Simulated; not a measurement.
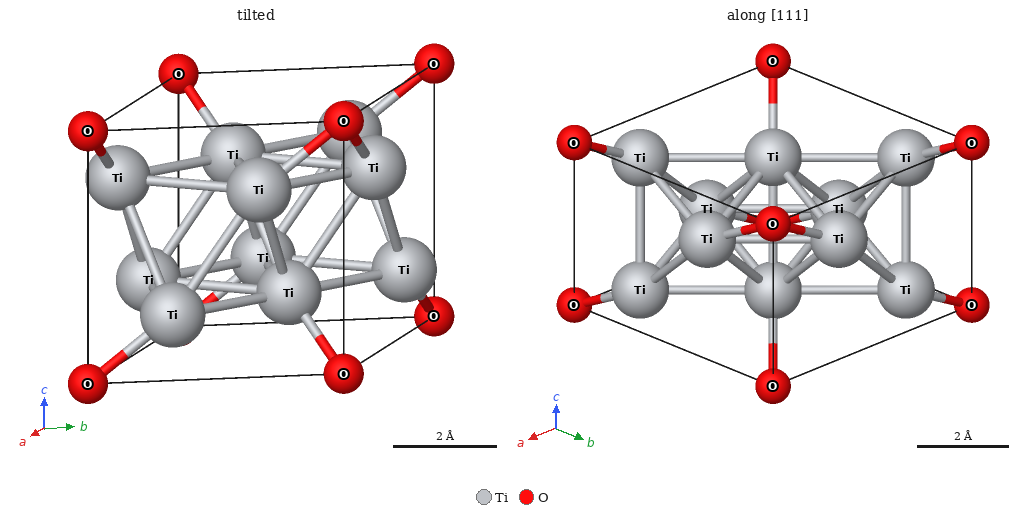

Drawn in the ball-and-stick manner and seen slightly off an axis and along [111]. Lines trace the edges of the conventional unit cell.

State composition, symmetry and coordination.

- The formula is Ti6O.
- The atoms follow space group P-31m (No. 162); the Bravais lattice is primitive hexagonal.
- One cell contains 6 Ti, 1 O, 7 atoms in all.
- Coordination numbers (contacts within bonding distance): Ti 10 and O 6. Not all metal-metal contacts are counted.

The model was built from a structure as deposited in the Crystallography Open Database. The cell was then strained or its atoms displaced on purpose. The program was used for an electronic-structure calculation on it.

At this level of theory the cell isn't at rest (stretched, at -10 GPa), so its distances can differ from those at equilibrium, the more so the softer the solid.

Run time: the PBEsol single point behind this (7 atoms in its input) took 75 s (wall time) on 2 threads of Intel Xeon at 2.5 GHz (Skylake/Cascade Lake), with a peak memory of 0.75 GiB. The host was shared with other jobs. The program was a development build.
